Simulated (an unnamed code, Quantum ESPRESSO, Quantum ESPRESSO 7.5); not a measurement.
# Work function of Y(0001), 6 layers

Wanted: work functions and the surface dipole of Y(0001), 6 layers at several levels, with their cost.

Method: plane-wave DFT, PBE, GBRV ultrasoft pseudopotentials (geometry and cross-check by the unnamed code with PAW datasets; geometry under PBE), in Quantum ESPRESSO 7.5.

**Measured values to reproduce.**

For Y (polycrystalline sample, no single face), “Anisotropic work function of elemental crystals” (2019, arxiv:1902.07811) quotes earlier work: work function, loosely compared (polycrystalline sample, no single face) 3.1 eV.

### 1. Starting point

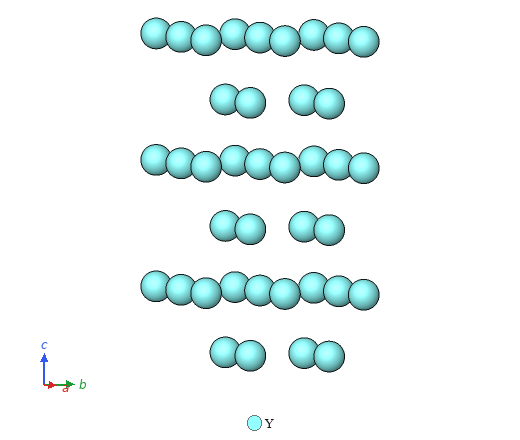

The cell as given, from the side, with the c axis up (yttrium light teal). 2×2×1 cells are drawn. Some periodic images of atoms are drawn too.

The cell holds 6 atoms: 6 Y. Cell: a = 3.650 Å, b = 3.650 Å, c = 30.335 Å, α = 90.0°, β = 90.0°, γ = 60.0°. It derives from Y. Vacuum lies along c.

Structure file:

```
Y
1.0
     3.65000    0.00000    0.00000
     1.82500    3.16099    0.00000
     0.00000    0.00000   30.33537
Y
6
Direct
  0.66667 0.66667 0.26372
  0.00000 0.00000 0.35823
  0.66667 0.66667 0.45274
  0.00000 0.00000 0.54726
  0.66667 0.66667 0.64177
  0.00000 0.00000 0.73628
```

### 2. Relaxation with the unnamed code

The geometry comes first, from a plane-wave PAW code, so that the later runs on this slab share one structure.

The input, input.yaml:

```yaml
crystal:
  lattice:
    - [3.65, 0.0, 0.0]
    - [1.825, 3.1609927238, 0.0]
    - [0.0, 0.0, 30.335375]
  atoms:
    - { symbol: "Y", position: [0.6666666667, 0.6666666667, 0.2637185135] }
    - { symbol: "Y", position: [0.0, 0.0, 0.3582311081] }
    - { symbol: "Y", position: [0.6666666667, 0.6666666667, 0.4527437027] }
    - { symbol: "Y", position: [0.0, 0.0, 0.5472562973] }
    - { symbol: "Y", position: [0.6666666667, 0.6666666667, 0.6417688919] }
    - { symbol: "Y", position: [0.0, 0.0, 0.7362814865] }
kpoints:
  mp_grid: { grid: [6, 6, 1] }
hamiltonian:
  xc: pbe
scf:
  occupations: { method: fermi_dirac, width: 0.1 }
  convergence: { dr2_threshold: 1.0e-08 }
efield:
  axis: 3
  dipole_correction: true
  ramp_position: 0.97
  ramp_width: 0.04
relax:
  f_tol: 0.01
  constraints: [{ sites: [2, 3] }]
output:
  write_potential: true
  write_density: true
  volumetric_format: npy
```

Launch:

```bash
> dft run input.yaml --threads 4 --pin off --max-ram 8192MiB --backend cpu --events-out ev --progress --plain --runs-dir out
```

Numbers of over 12 decimals in the logs are rounded to 6 here.

The log of the run:

```text
Engine: dft, aarch64-unknown-linux-gnu
Pseudopotentials: kind: paw
Pseudopotential: Y, paw, valence charge 11, recommended cutoff 420 eV (normal), Y.paw
Functional definition: PBE
  parameter kappa = 0.804
  parameter beta = 0.066725
  exchange = pbe_x(kappa = kappa, mu = beta*pi^2/3)
  correlation = pbe_c(beta = beta)
Crystal: 6 atoms, lattice volume = 349.998 Å³
Basis set: ecut = 420 eV, 6737 PW (Γ), exchange–correlation on 50×50×432 points (8 copies of the dense FFT grid, shifted against one another)
Bands: 40, of which v1, the nominal top of the filled ones, is band 33 counted from 1 (32 counted from 0)
Symmetry: 6 space group operations
k-points: 7 of 36 (time reversal used)
Non-local potential: Y, projectors of the file, l = 0: 3, l = 1: 2, l = 2: 2, l = 3: 1
PAW form: soft (Blöchl's): semilocal exchange-correlation on the pseudo side does not see the compensation charge
PAW one-centre angular grid: Y, 590 points (default); XC on 64 Gauss nodes
Initial density: superposition of atomic densities (neutral atoms: chi_scale 0, normalization atom), corrected by the library's trained network
Initial wavefunctions: pseudopotential atomic-orbital guess
Functional: x = pbe(κ = 0.804, μ = 0.219515), c = pbe(β = 0.066725)
SCF iter   1: F=—  HF=-23090.789508 eV  |F-HF|=—  |Δ(HF+E_count)|=         —  Δρ=2.67e-3  dr2=6.15e-1  ethr=1.77e-3  p=-0.002 e·Å  D=-1.21e-3 V/Å  ΔV_dip=0.04 eV  dr2_dipole=5.64e-2  V_vac-E_F(+/−)=3.00/2.96 eV  ⟨swp⟩=8.1  Hψ=2604  notcnv=0
efield: sawtooth ramp at fractional position 0.9700 (set: `efield.ramp_position`, or a place that a band, a saddle search or an elastic batch's reference lends), width 0.0400; the density the first Hamiltonian is built on has a dipole p = -0.002 e·Å; the dipole correction subtracts the counter field D = -1.21e-3 V/Å, which shifts the + side's vacuum level by +0.04 eV against the − side's; the planar-averaged density in the ramp window peaks in size at 1.2e-4 e/Å³
automatic band count: the SCF goes on with 47 bands, as 40 were too few: the levels above may hold too much charge
preconditioner: auto → LDOS  [metal: Δε(μ)=0.031 eV  Ē_g=2.553 eV  σ=0.100 eV  W_gap=0.08  n_scr=48 (ndim 8)  ℏωp=8.4 eV  f_vac=0.375  D(μ)=13.17/eV (n_scr^D=126)  β→1.0]
SCF iter   2: F=—  HF=-23090.782569 eV  |F-HF|=—  |Δ(HF+E_count)|=   6.94e-3  Δρ=1.00e-3  dr2=1.64e-2  ethr=9.32e-4  p=-0.001 e·Å  D=-4.34e-4 V/Å  ΔV_dip=0.01 eV  dr2_dipole=5.40e-4  V_vac-E_F(+/−)=3.25/3.24 eV  ⟨swp⟩=1.7  Hψ=392  notcnv=0
SCF iter   3: F=—  HF=-23090.782433 eV  |F-HF|=—  |Δ(HF+E_count)|=   1.35e-4  Δρ=5.69e-4  dr2=8.18e-3  ethr=2.49e-5  p=-0.000 e·Å  D=-1.61e-4 V/Å  ΔV_dip=0.00 eV  dr2_dipole=1.19e-6  V_vac-E_F(+/−)=3.30/3.29 eV  ⟨swp⟩=2.1  Hψ=520  notcnv=0
SCF iter   4: F=—  HF=-23090.781802 eV  |F-HF|=—  |Δ(HF+E_count)|=   6.31e-4  Δρ=1.37e-4  dr2=2.27e-4  ethr=1.24e-5  p=-0.000 e·Å  D=-1.29e-4 V/Å  ΔV_dip=0.00 eV  dr2_dipole=4.57e-9  V_vac-E_F(+/−)=3.33/3.33 eV  ⟨swp⟩=1.9  Hψ=391  notcnv=0
SCF iter   5: F=—  HF=-23090.781823 eV  |F-HF|=—  |Δ(HF+E_count)|=   2.11e-5  Δρ=5.21e-5  dr2=3.18e-5  ethr=3.44e-7  p=-0.000 e·Å  D=-4.22e-5 V/Å  ΔV_dip=0.00 eV  dr2_dipole=5.21e-7  V_vac-E_F(+/−)=3.36/3.36 eV  ⟨swp⟩=2.0  Hψ=521  notcnv=0
SCF iter   6: F=—  HF=-23090.781821 eV  |F-HF|=—  |Δ(HF+E_count)|=   2.17e-6  Δρ=2.39e-5  dr2=1.97e-5  ethr=4.81e-8  p=-0.000 e·Å  D=-1.16e-5 V/Å  ΔV_dip=0.00 eV  dr2_dipole=1.05e-7  V_vac-E_F(+/−)=3.37/3.37 eV  ⟨swp⟩=2.9  Hψ=608  notcnv=0
SCF iter   7: F=—  HF=-23090.781816 eV  |F-HF|=—  |Δ(HF+E_count)|=   4.77e-6  Δρ=9.05e-6  dr2=1.10e-6  ethr=2.98e-8  p=0.000 e·Å  D=6.16e-7 V/Å  ΔV_dip=-0.00 eV  dr2_dipole=3.67e-9  V_vac-E_F(+/−)=3.37/3.37 eV  ⟨swp⟩=1.0  Hψ=329  notcnv=0
SCF iter   8: F=—  HF=-23090.782072 eV  |F-HF|=—  |Δ(HF+E_count)|=   2.56e-4  Δρ=3.27e-6  dr2=8.49e-8  ethr=1.67e-9  p=0.000 e·Å  D=4.52e-6 V/Å  ΔV_dip=-0.00 eV  dr2_dipole=4.59e-10  V_vac-E_F(+/−)=3.37/3.37 eV  ⟨swp⟩=2.3  Hψ=476  notcnv=0
SCF iter   9: F=—  HF=-23090.782072 eV  |F-HF|=—  |Δ(HF+E_count)|=   6.62e-9  Δρ=1.19e-6  dr2=2.54e-8  ethr=1.52e-11  p=0.000 e·Å  D=5.63e-6 V/Å  ΔV_dip=-0.00 eV  dr2_dipole=6.06e-12  V_vac-E_F(+/−)=3.37/3.37 eV  ⟨swp⟩=9.1  Hψ=2040  notcnv=0
SCF iter  10: F=-23090.782072 eV  HF=-23090.782072 eV  |F-HF|=3.30e-9  |Δ(HF+E_count)|=   1.07e-9  Δρ=4.79e-7  dr2=5.42e-9  ethr=1.52e-11  p=0.000 e·Å  D=5.98e-6 V/Å  ΔV_dip=-0.00 eV  dr2_dipole=2.63e-13  V_vac-E_F(+/−)=3.37/3.37 eV  ⟨swp⟩=8.1  Hψ=1682  notcnv=0
SCF 1 converged in 10 iterations: F = -23090.782072 eV  dr2 = 5.42e-9
  greatest PAW one-centre occupation: 0.994 electrons in one spin orbital (limit 2), on the Y atom at site 3 (counted from 0), in its partial waves of l = 0
relax step   1: F+E_penalty+E_count = -23090.78207235 eV  Δ(F+E_penalty+E_count) = +0.000e0 eV  max|allowed force component| = 1.772e-1 eV/Å  Δτ_max = 0.0000 Å  (10 SCF iters, accepted)
Bands: 47, of which v1, the nominal top of the filled ones, is band 33 counted from 1 (32 counted from 0)
Initial density: handed on by an earlier stage of this run
Initial wavefunctions: those handed on with the density
[...]
SCF iter   1: F=—  HF=-23090.828408 eV  |F-HF|=—  |Δ(HF+E_count)|=         —  Δρ=3.31e-3  dr2=4.51e-1  ethr=6.86e-4  p=0.000 e·Å  D=5.86e-6 V/Å  ΔV_dip=-0.00 eV  dr2_dipole=7.28e-10  V_vac-E_F(+/−)=3.40/3.40 eV  ⟨swp⟩=1.0  Hψ=1043  notcnv=0
efield: sawtooth ramp at fractional position 0.9700 (set: `efield.ramp_position`, or a place that a band, a saddle search or an elastic batch's reference lends), width 0.0400; the density the first Hamiltonian is built on has a dipole p = 0.000 e·Å; the dipole correction subtracts the counter field D = 5.86e-6 V/Å, which shifts the + side's vacuum level by -0.00 eV against the − side's; the planar-averaged density in the ramp window peaks in size at 4.3e-6 e/Å³
preconditioner: auto → LDOS  [metal: Δε(μ)=0.067 eV  Ē_g=2.583 eV  σ=0.100 eV  W_gap=0.16  n_scr=48 (ndim 8)  ℏωp=8.4 eV  f_vac=0.382  D(μ)=11.64/eV (n_scr^D=100)  β→1.0]
SCF iter   2: F=—  HF=-23090.802038 eV  |F-HF|=—  |Δ(HF+E_count)|=   2.64e-2  Δρ=1.45e-3  dr2=4.24e-2  ethr=6.83e-4  p=0.000 e·Å  D=1.51e-5 V/Å  ΔV_dip=-0.00 eV  dr2_dipole=9.15e-6  V_vac-E_F(+/−)=3.30/3.31 eV  ⟨swp⟩=2.1  Hψ=361  notcnv=0
SCF iter   3: F=—  HF=-23090.798909 eV  |F-HF|=—  |Δ(HF+E_count)|=   3.13e-3  Δρ=5.19e-4  dr2=5.73e-3  ethr=6.42e-5  p=-0.000 e·Å  D=-1.49e-5 V/Å  ΔV_dip=0.00 eV  dr2_dipole=3.80e-7  V_vac-E_F(+/−)=3.34/3.34 eV  ⟨swp⟩=2.3  Hψ=486  notcnv=0
SCF iter   4: F=—  HF=-23090.798643 eV  |F-HF|=—  |Δ(HF+E_count)|=   2.67e-4  Δρ=1.91e-4  dr2=4.57e-4  ethr=8.68e-6  p=-0.000 e·Å  D=-1.87e-6 V/Å  ΔV_dip=0.00 eV  dr2_dipole=6.79e-9  V_vac-E_F(+/−)=3.34/3.34 eV  ⟨swp⟩=1.6  Hψ=361  notcnv=0
SCF iter   5: F=—  HF=-23090.798631 eV  |F-HF|=—  |Δ(HF+E_count)|=   1.15e-5  Δρ=4.87e-5  dr2=2.03e-5  ethr=6.92e-7  p=-0.000 e·Å  D=-5.95e-7 V/Å  ΔV_dip=0.00 eV  dr2_dipole=2.94e-10  V_vac-E_F(+/−)=3.35/3.35 eV  ⟨swp⟩=1.6  Hψ=395  notcnv=0
SCF iter   6: F=—  HF=-23090.798639 eV  |F-HF|=—  |Δ(HF+E_count)|=   7.46e-6  Δρ=1.56e-5  dr2=2.36e-6  ethr=3.08e-8  p=0.000 e·Å  D=2.65e-6 V/Å  ΔV_dip=-0.00 eV  dr2_dipole=2.69e-9  V_vac-E_F(+/−)=3.35/3.35 eV  ⟨swp⟩=2.7  Hψ=515  notcnv=0
SCF iter   7: F=—  HF=-23090.798885 eV  |F-HF|=—  |Δ(HF+E_count)|=   2.46e-4  Δρ=5.78e-6  dr2=5.91e-7  ethr=3.57e-9  p=0.000 e·Å  D=3.99e-6 V/Å  ΔV_dip=-0.00 eV  dr2_dipole=3.07e-11  V_vac-E_F(+/−)=3.35/3.36 eV  ⟨swp⟩=2.0  Hψ=476  notcnv=0
SCF iter   8: F=—  HF=-23090.798885 eV  |F-HF|=—  |Δ(HF+E_count)|=   9.32e-8  Δρ=2.46e-6  dr2=1.74e-7  ethr=8.96e-10  p=0.000 e·Å  D=4.88e-6 V/Å  ΔV_dip=-0.00 eV  dr2_dipole=2.21e-11  V_vac-E_F(+/−)=3.36/3.36 eV  ⟨swp⟩=2.6  Hψ=499  notcnv=0
SCF iter   9: F=—  HF=-23090.798885 eV  |F-HF|=—  |Δ(HF+E_count)|=   1.78e-9  Δρ=9.73e-7  dr2=1.36e-8  ethr=2.63e-10  p=0.000 e·Å  D=5.05e-6 V/Å  ΔV_dip=-0.00 eV  dr2_dipole=4.23e-13  V_vac-E_F(+/−)=3.36/3.36 eV  ⟨swp⟩=1.9  Hψ=396  notcnv=0
SCF iter  10: F=-23090.798885 eV  HF=-23090.798885 eV  |F-HF|=1.39e-9  |Δ(HF+E_count)|=  8.04e-10  Δρ=2.74e-7  dr2=2.39e-9  ethr=1.52e-11  p=0.000 e·Å  D=5.15e-6 V/Å  ΔV_dip=-0.00 eV  dr2_dipole=4.55e-13  V_vac-E_F(+/−)=3.36/3.36 eV  ⟨swp⟩=8.1  Hψ=1707  notcnv=0
SCF 2 converged in 10 iterations: F = -23090.798885 eV  dr2 = 2.39e-9
  greatest PAW one-centre occupation: 0.994 electrons in one spin orbital (limit 2), on the Y atom at site 2 (counted from 0), in its partial waves of l = 0
relax step   2: F+E_penalty+E_count = -23090.79888461 eV  Δ(F+E_penalty+E_count) = -1.681e-2 eV  max|allowed force component| = 4.908e-3 eV/Å  Δτ_max = 0.0872 Å  (10 SCF iters, accepted)
NSCF: frozen V_eff on 7 k-points
the band table was solved once a step of the walk had ended and its energy, with any forces and stress, was formed, with the checks that follow a solve (1472 applications of the Hamiltonian). They found nothing against the state; the energy, forces and stress were not computed again (output.eigenvalues in the input reference)
WARN: The output density's exchange-correlation potential varies sharply where the density is thin. Do not read a vacuum level from v_tot or v_xc, or from such a field of the output density. On a cell that repeats whose density bears no net charge and no dipole along the vacuum's axis use v_es (v_loc + v_h of the components); under efield.dipole_correction with no amplitude use v_es + v_field, which holds any externa [...]
SCF converged after 10 iterations
Free energy (F): -23090.798885 eV
Harris-Foulkes:  -23090.798885 eV  (|F-HF|=1.39e-9)
Internal energy: -23090.389751 eV  (E = F + TS)
E sigma→0 (E₀):  -23090.594318 eV
Entropy (-TS):   -0.409134 eV (-68.189 meV/atom)
Fermi energy:    3.918023 eV
Dipole field:    D = 0.000004 V/Å  (p = 0.000009 e·Å, saw-weighted, corrected)
Work function:   Φ+ = 3.3564 eV   Φ− = 3.3566 eV
Levels:          The Fermi level and band energies are counted from a zero that moves with the ramp; work functions are not
--- Per-component energies (eV) ---
  E_band       = -1093.766303
  E_kinetic    = 1824.525357
  E_local      = -37584.767130  (includes V_loc(G=0)·N_el)
  E_nonlocal   = 301.223964
  E_hartree    = 17936.537072
  E_xc         = -1035.319022
  E_vxc        = -1188.128976  (∫ρ·V_xc dr)
  E_paw        = -16952.168870  (= ΣΔE_a)
  E_vpaw       = -319.688646  (= ΣTr[D̂ρ^β])
  E_aug_tail   = 0.000020  (compensation charges beyond the density's cutoff)
  E_efield     = 0.000000  (sawtooth field / dipole correction)
  E_vefield    = -0.000089  (∫n·V_field dr)
  E_ewald      = 12419.578859
  E_smearing   = -0.409134  (= −TS)
  E_closure    = 0.000000  (closes the sum)
  Σ components = -23090.798885   (vs F -23090.798885, Δ=0.00e0)
--- Forces (eV/Å), atoms counted from 1 ---
  atom   1  Y      0.00000000     0.00000000    -0.00456433
  atom   2  Y      0.00000000    -0.00000000     0.00490828
  atom   3  Y     -0.00000000     0.00000000     0.04763052
  atom   4  Y      0.00000000    -0.00000000    -0.04762868
  atom   5  Y     -0.00000000     0.00000000    -0.00490696
  atom   6  Y      0.00000000    -0.00000000     0.00456121
  max |Σ_I F_I| component: 3.83e-8 eV/Å
--- Band table (eV; the first three rows and the last of 7) ---
  k-point 0: bands = [... 29 lower, 1.9773, 4.0706, 4.0880, 4.6920, 4.7144, 5.0890, 5.4425, 5.4425, ... 10 higher]
  k-point 1: bands = [... 29 lower, 2.4870, 4.0152, 4.0695, 4.2202, 4.2937, 4.7542, 4.7890, 4.8346, ... 10 higher]
  k-point 2: bands = [... 29 lower, 3.0581, 3.4982, 3.6280, 3.7479, 3.9662, 4.0983, 4.2927, 4.2992, ... 10 higher]
  k-point 6: bands = [... 29 lower, 3.4263, 3.4408, 3.5014, 3.5277, 3.8462, 3.8462, 4.2954, 4.2954, ... 10 higher]
--- Relaxed structure (2 steps of the walk, 2 accepted, 0 SCFs on fresh bases) ---
  F+E_penalty+E_count = -23090.79888461 eV   max|allowed force component| = 4.908e-3 eV/Å
  atoms:
    - { symbol: Y, position: [0.666667, 0.666667, 0.266594] }
    - { symbol: Y, position: [0, 0, 0.358019] }
    - { symbol: Y, position: [0.666667, 0.666667, 0.452744] }
    - { symbol: Y, position: [0.0, 0.0, 0.547256] }
    - { symbol: Y, position: [0.666667, 0.666667, 0.641981] }
    - { symbol: Y, position: [0, 0, 0.733406] }
```

Elapsed: 6.1 s, on 4 threads of Arm Neoverse V2, shared host; peak memory 0.67 GiB; 23 s of CPU time.

Step by step:

| step | energy less that of the first step (eV) | largest force component (eV/Å) |
| --- | --- | --- |
| 1 | 0.0000 | 0.1772 |
| 2 | -0.0168 | 0.0049 |

Forces are held to the 6 operations that the run works with; a distortion that breaks them can't arise in this run.

The atoms that moved most (Å):

| atom | dx | dy | dz | length |
| --- | --- | --- | --- | --- |
| Y1 | 0.000 | 0.000 | 0.087 | 0.087 |
| Y6 | 0.000 | 0.000 | -0.087 | 0.087 |
| Y5 | 0.000 | 0.000 | 0.006 | 0.006 |
| Y2 | 0.000 | 0.000 | -0.006 | 0.006 |

The relaxed structure:

```xyz
6
Lattice="3.6500 0.0000 0.0000 1.8250 3.1610 0.0000 0.0000 0.0000 30.3354" Properties=species:S:1:pos:R:3
Y     3.6500    2.1073    8.0872
Y     0.0000    0.0000   10.8606
Y     3.6500    2.1073   13.7342
Y     0.0000    0.0000   16.6012
Y     3.6500    2.1073   19.4747
Y     0.0000    0.0000   22.2482
```

The relaxation lowers the energy by 3 meV an atom. Held were the atoms numbered 3 and 4; the forces quoted are those on the free ones.

This step gave:

* free energy: -23090.7989 eV
* energy at zero smearing: -23090.5943 eV
* smearing term TS: 0.4091 eV
* Fermi energy: 3.918 eV
* symmetry operations: 6
* work function of the upper face: 3.356 eV
* work function of the lower face: 3.357 eV
* dipole along the normal: 8.63e-6 e·Å

(Continued in part 2 of 5.)

[Logs are printed without paths, hosts, clocks, repeated set-up lines and the standing remarks that a program may print on its own settings, such as how far it seeks lower states.]

[Hosts, paths, dates, database ids (printed as entryN), source tags and the programs' standing remarks are cut or masked in the printed files.]

[Maps of the electrostatic potential energy from the unnamed code leave out the sawtooth potential of an applied field or a dipole correction, so their vacuum need not be flat; planar profiles and work functions include it.]
